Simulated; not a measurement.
# Structure of CrCuO₄

CrCuO₄ in the orthorhombic space group Cmcm, with a = 5.393 Å, b = 8.715 Å and c = 5.907 Å. This is the relaxed structure, by PBEsol.

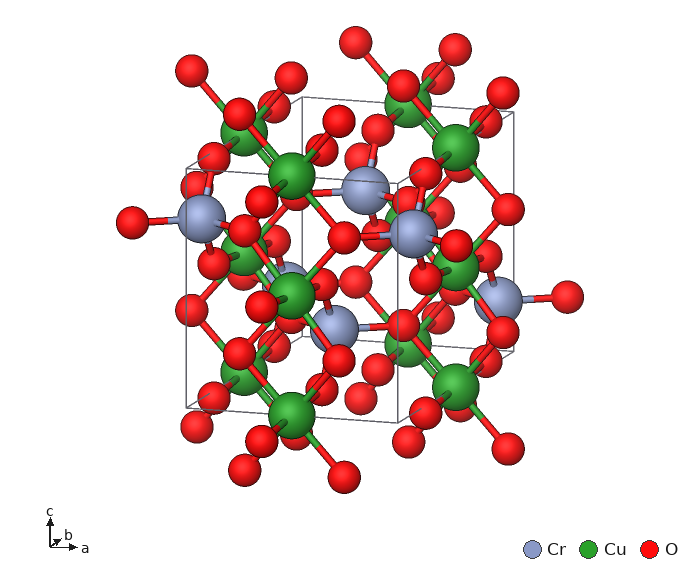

The frame is the conventional cell. Atoms beyond the cell are drawn where they complete the neighbours of those inside.

Around each Cr lie four O, at the corners of a distorted tetrahedron, two at 1.59 Å and two at 1.73 Å. Each Cu has six O neighbours, four at 1.96 Å and two at 2.27 Å, at the corners of a distorted octahedron. No two CrO₄ tetrahedra have an atom in common. The CuO₆ octahedra share edges with one another. Taken together, the bonds run through the whole crystal in three dimensions.

The conventional cell holds 4 formula units in 277.6 Å³, which makes a density of 4.30 g/cm³.

Measured cost: 6.1 min on 8 threads of Arm Neoverse V2, shared host (cell relaxation, PBEsol, spin-polarised, CrCuO4, 12 atoms, k-mesh 6×6×6, cutoff 420 eV).
